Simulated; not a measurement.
## Run report: AlGaN2 (charge +10), single-point calculation

AlGaN2 (Pm, 4 atoms in the cell, total charge +10), computed with DFT, PBEsol, plane waves, PAW, no spin polarisation.

The structure derives from a Materials Project entry. Some settings of this run were made unusual or wrong on purpose.

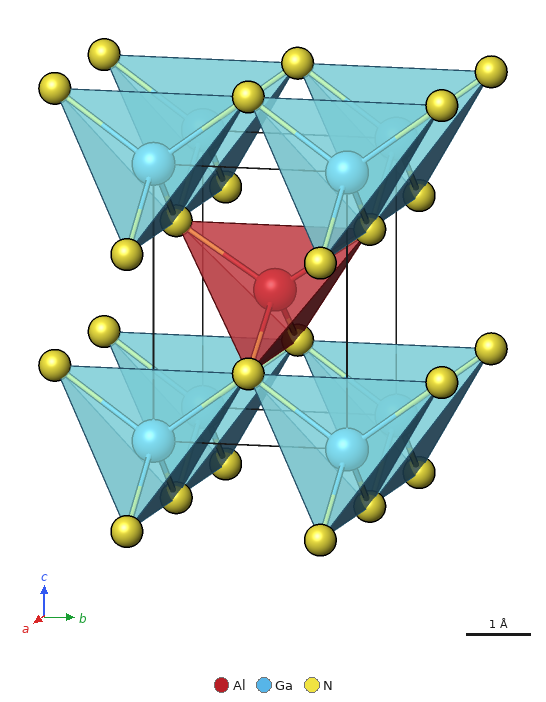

**Figure 1.** The structure (polyhedral view of the cell of the calculation, seen slightly off an axis; polyhedra are completed across the faces of the cell).

**Input file**
```yaml
crystal:
  lattice:
    - [3.1408770487, 0.0, 0.0]
    - [0.0, 3.1408770487, 0.0]
    - [0.0, 0.0, 4.42383794]
  atoms:
    - { symbol: Al, position: [0.5, 0.5, 0.5] }
    - { symbol: Ga, position: [0.0, 0.0, 0.0] }
    - { symbol: "N", position: [0.5397978011, 0.0, 0.73826481] }
    - { symbol: "N", position: [0.0397978011, 0.5, 0.26173519] }
basis:
  ecutwfc: 420
kpoints:
  mp_grid: { grid: [8, 8, 6] }
hamiltonian:
  xc: pbesol
scf:
  occupations: { method: gaussian, width: 0.05 }
  max_iter: 80
output:
  forces: true
  eigenvalues: true
  stress: true
total_charge: 10
```

Run on 1 thread of Arm Neoverse V2, 24 GiB of memory available, shared host.

Command:
```bash
dft run input.yaml --threads 1 --pin off --max-ram 2560MiB --backend cpu --events-out ev --progress --plain --runs-dir out
```

**The program's output**
```
Engine: dft, aarch64-unknown-linux-gnu
Pseudopotentials: kind: paw
Pseudopotential: Al, paw, valence charge 3, recommended cutoff 420 eV (normal), Al.paw
Pseudopotential: Ga, paw, valence charge 13, recommended cutoff 420 eV (normal), Ga.paw
Pseudopotential: N, paw, valence charge 5, recommended cutoff 420 eV (normal), N.paw
Functional definition: PBEsol
  exchange = pbesol_x
  correlation = pbesol_c
Crystal: 4 atoms, lattice volume = 43.642 Å³
Basis set: ecut = 420 eV, 855 PW (Γ), exchange–correlation on 48×48×60 points (8 copies of the dense FFT grid, shifted against one another)
Bands: 12, of which v1, the nominal top of the filled ones, is band 8 counted from 1 (7 counted from 0)
Symmetry: 2 space group operations
Space group: Pm (ITA 6), of the structure as read, at distance tolerance 3.5e-5 Å
k-points: 130 of 384 (time reversal used)
Non-local potential: Al, projectors of the file, l = 0: 2, l = 1: 2, l = 2: 1
Non-local potential: Ga, projectors of the file, l = 0: 2, l = 1: 2, l = 2: 3, l = 3: 1
Non-local potential: N, projectors of the file, l = 0: 2, l = 1: 2, l = 2: 1
PAW form: soft (Blöchl's): semilocal exchange-correlation on the pseudo side does not see the compensation charge
PAW frozen core: Al, regenerated for the run's functional, and the local potential with it (the file was generated under x = pbe(κ = 0.804, μ = 0.2195149727645171), c = pbe(β = 0.06672455060314922))
PAW frozen core: Ga, regenerated for the run's functional, and the local potential with it (the file was generated under x = pbe(κ = 0.804, μ = 0.2195149727645171), c = pbe(β = 0.06672455060314922))
PAW frozen core: N, regenerated for the run's functional, and the local potential with it (the file was generated under x = pbe(κ = 0.804, μ = 0.2195149727645171), c = pbe(β = 0.06672455060314922))
PAW one-centre angular grid: Al, 110 points (default); XC on 64 Gauss nodes
PAW one-centre angular grid: Ga, 590 points (default); XC on 64 Gauss nodes
PAW one-centre angular grid: N, 110 points (default); XC on 64 Gauss nodes
Initial density: superposition of atomic densities (neutral atoms scaled as one to the charged cell's electrons: chi_scale 0, normalization atom), corrected by the library's trained network
Initial wavefunctions: pseudopotential atomic-orbital guess
Functional: x = pbesol(κ = 0.804, μ = 0.12345679012345678), c = pbesol(β = 0.046)
SCF iter   1: F=—  HF=-5267.875744 eV  |F-HF|=—  |Δ(HF+E_count)|=         —  Δρ=1.06e0  dr2=4.00e2  ethr=1.77e-3  ⟨swp⟩=9.3  Hψ=15151  notcnv=0
preconditioner: auto → none  [insulator: Δε(μ)=0.409 eV  Ē_g=10.657 eV  σ=0.050 eV  W_gap=1.00  n_scr=6 (ndim 8)  ℏωp=13.8 eV  f_vac=0.000  D(μ)=0.00/eV (n_scr^D=0)  ε∞_Penn≈2.7]
SCF iter   2: F=—  HF=-5077.370606 eV  |F-HF|=—  |Δ(HF+E_count)|=    1.91e2  Δρ=3.31e-1  dr2=2.37e1  ethr=1.77e-3  ⟨swp⟩=10.3  Hψ=12839  notcnv=0  defer=10
SCF iter   3: F=—  HF=-5065.679618 eV  |F-HF|=—  |Δ(HF+E_count)|=    1.17e1  Δρ=1.19e-1  dr2=2.80e0  ethr=1.77e-3  ⟨swp⟩=5.5  Hψ=6486  notcnv=0  defer=7
SCF iter   4: F=—  HF=-5068.190826 eV  |F-HF|=—  |Δ(HF+E_count)|=    2.51e0  Δρ=1.42e-1  dr2=6.10e0  ethr=1.77e-3  ⟨swp⟩=6.3  Hψ=7097  notcnv=0  defer=9  recentre
SCF iter   5: F=—  HF=-5069.863560 eV  |F-HF|=—  |Δ(HF+E_count)|=    1.67e0  Δρ=1.38e-1  dr2=4.06e0  ethr=1.77e-3  ⟨swp⟩=5.1  Hψ=5950  notcnv=0  defer=6
SCF iter   6: F=—  HF=-5069.412060 eV  |F-HF|=—  |Δ(HF+E_count)|=   4.51e-1  Δρ=1.24e-1  dr2=4.12e0  ethr=1.77e-3  ⟨swp⟩=3.8  Hψ=4795  notcnv=0  defer=3
SCF iter   7: F=—  HF=-5068.199124 eV  |F-HF|=—  |Δ(HF+E_count)|=    1.21e0  Δρ=4.34e-2  dr2=5.73e-1  ethr=1.77e-3  ⟨swp⟩=3.7  Hψ=4206  notcnv=0  defer=2
SCF iter   8: F=—  HF=-5068.076439 eV  |F-HF|=—  |Δ(HF+E_count)|=   1.23e-1  Δρ=5.60e-3  dr2=1.28e-2  ethr=1.77e-3  ⟨swp⟩=3.0  Hψ=3583  notcnv=0  defer=3
SCF iter   9: F=—  HF=-5068.083211 eV  |F-HF|=—  |Δ(HF+E_count)|=   6.77e-3  Δρ=1.26e-2  dr2=4.62e-2  ethr=8.02e-5  ⟨swp⟩=2.6  Hψ=3209  notcnv=0  defer=8
SCF iter  10: F=—  HF=-5068.075315 eV  |F-HF|=—  |Δ(HF+E_count)|=   7.90e-3  Δρ=1.53e-3  dr2=6.56e-4  ethr=8.02e-5  ⟨swp⟩=2.9  Hψ=3064  notcnv=0  defer=2
SCF iter  11: F=—  HF=-5068.075263 eV  |F-HF|=—  |Δ(HF+E_count)|=   5.23e-5  Δρ=4.15e-4  dr2=5.09e-5  ethr=4.10e-6  ⟨swp⟩=1.8  Hψ=2756  notcnv=0  defer=1
SCF iter  12: F=—  HF=-5068.075226 eV  |F-HF|=—  |Δ(HF+E_count)|=   3.74e-5  Δρ=4.20e-5  dr2=5.80e-7  ethr=3.18e-7  ⟨swp⟩=2.7  Hψ=2432  notcnv=0  defer=1
SCF iter  13: F=—  HF=-5068.075226 eV  |F-HF|=—  |Δ(HF+E_count)|=   2.68e-7  Δρ=6.04e-5  dr2=1.19e-6  ethr=6.25e-10  ⟨swp⟩=11.2  Hψ=14511  notcnv=0
SCF iter  14: F=-5068.075226 eV  HF=-5068.075226 eV  |F-HF|=2.28e-8  |Δ(HF+E_count)|=   2.63e-7  Δρ=9.36e-6  dr2=2.75e-8  ethr=6.25e-10  ⟨swp⟩=3.0  Hψ=5993  notcnv=0
SCF 1 converged in 14 iterations: F = -5068.075226 eV  dr2 = 2.75e-8
  greatest PAW one-centre occupation: 0.985 electrons in one spin orbital (limit 2), on the Ga atom at site 1 (counted from 0), in its partial waves of l = 2
```

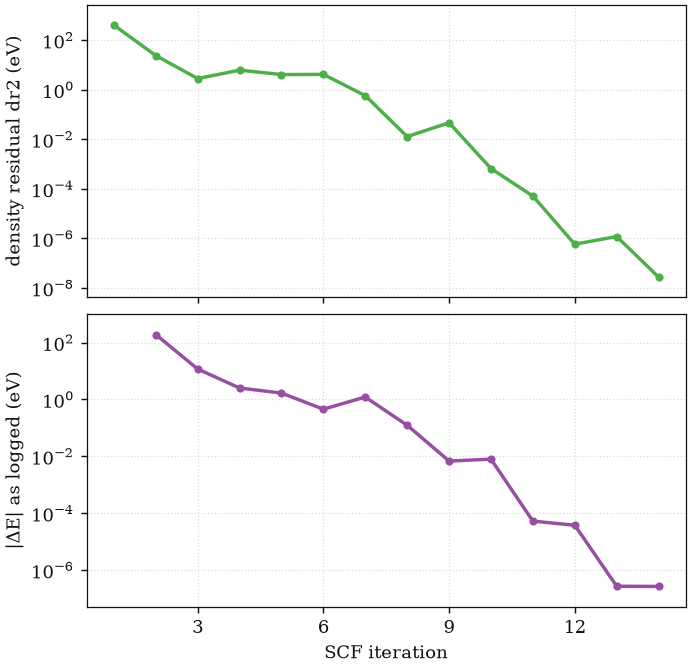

**Figure 2.** Convergence of the self-consistent field: density residual dr2 and size of the energy change against the SCF iteration. The residual falls unevenly and jumps up by a factor of two or more 3 times on the way down.

```
SCF converged after 14 iterations
Free energy (F): -5068.075226 eV
Harris-Foulkes:  -5068.075226 eV  (|F-HF|=2.28e-8)
Internal energy: -5068.071111 eV  (E = F + TS)
E sigma→0 (E₀):  -5068.073168 eV
Entropy (-TS):   -0.004114 eV (-1.029 meV/atom)
Fermi energy:    -1.361734 eV
--- Per-component energies (eV) ---
  E_band       = -109.288950
  E_kinetic    = 229.003292
  E_local      = -2320.647184  (includes V_loc(G=0)·N_el)
  E_nonlocal   = 493.040716
  E_hartree    = 1010.335969
  E_xc         = -125.127771
  E_vxc        = -107.476482  (∫ρ·V_xc dr)
  E_paw        = -2623.634054  (= ΣΔE_a)
  E_vpaw       = -423.889580  (= ΣTr[D̂ρ^β])
  E_aug_tail   = -0.000070  (compensation charges beyond the density's cutoff)
  E_ewald      = -1731.980324
  E_core_change = 0.938314  (= ΣΔE_core)
  E_smearing   = -0.004114  (= −TS)
  E_closure    = 0.000000  (closes the sum)
  E_deformation_potential = 176.404908  (in the stress; not in F)
  Σ components = -5068.075226   (vs F -5068.075226, Δ=0.00e0)
--- Forces (eV/Å), atoms counted from 1 ---
  atom   1  Al     1.28470855     0.00000000     0.53303212
  atom   2  Ga     0.56863285     0.00000000     0.46805456
  atom   3  N      0.07023428     0.00000000     4.03265789
  atom   4  N     -1.92355085     0.00000000    -5.03368537
  max |Σ_I F_I| component: 5.92e-5 eV/Å
--- Stress (GPa, compression-positive) ---
      221.246694       0.000000      29.129408
        0.000000     215.756034       0.000000
       29.129442       0.000000     218.580192
  P = ⅓ Tr σ = 218.5276 GPa (2185.276 kbar)
--- Band table (eV; the first three rows and the last of 130) ---
  k-point 0: bands = ["-12.7804", "-12.0985", "-6.0945", "-6.0538", "-5.6867", "-5.6080", "-5.4467", "-1.5976", "-0.6913", "-0.5522", "0.1466", "0.3840"]
  k-point 1: bands = ["-12.7374", "-12.1433", "-6.1017", "-6.0559", "-5.7054", "-5.6051", "-5.4468", "-1.5005", "-0.6605", "-0.5191", "0.0659", "0.3520"]
  k-point 2: bands = ["-12.6215", "-12.2630", "-6.1168", "-6.0598", "-5.7382", "-5.6017", "-5.4468", "-1.2644", "-0.5917", "-0.4460", "-0.1439", "0.2828"]
  k-point 129: bands = ["-12.1808", "-12.0709", "-5.8475", "-5.7093", "-5.6088", "-5.4636", "-5.4364", "-1.4365", "-1.2328", "-0.8822", "-0.7859", "-0.4603"]
```

**Outcome**

```json
{"quantity": "outcome", "value": "converged"}
{"quantity": "space group (tolerance 0.01 Å)", "value": "Pm (6)"}
{"quantity": "electrons treated", "value": "16"}
{"quantity": "free energy", "value": "−5068.0752 eV"}
{"quantity": "Fermi energy", "value": "−1.362 eV"}
{"quantity": "gap on the k-point mesh", "value": "none (metallic)"}
{"quantity": "pressure", "value": "218.53 GPa"}
{"quantity": "largest force (length of the vector)", "value": "5.389 eV/Å"}
{"quantity": "wall time", "value": "19 s"}
{"quantity": "peak memory", "value": "0.37 GiB"}
```

**What went wrong**

This input holds a deliberate fault: a charge that the system can't hold (`total_charge`). The cell cannot bind or give up so many electrons; the background charge dominates. The run converged all the same; its numbers are those of the faulty input and shouldn't be used.
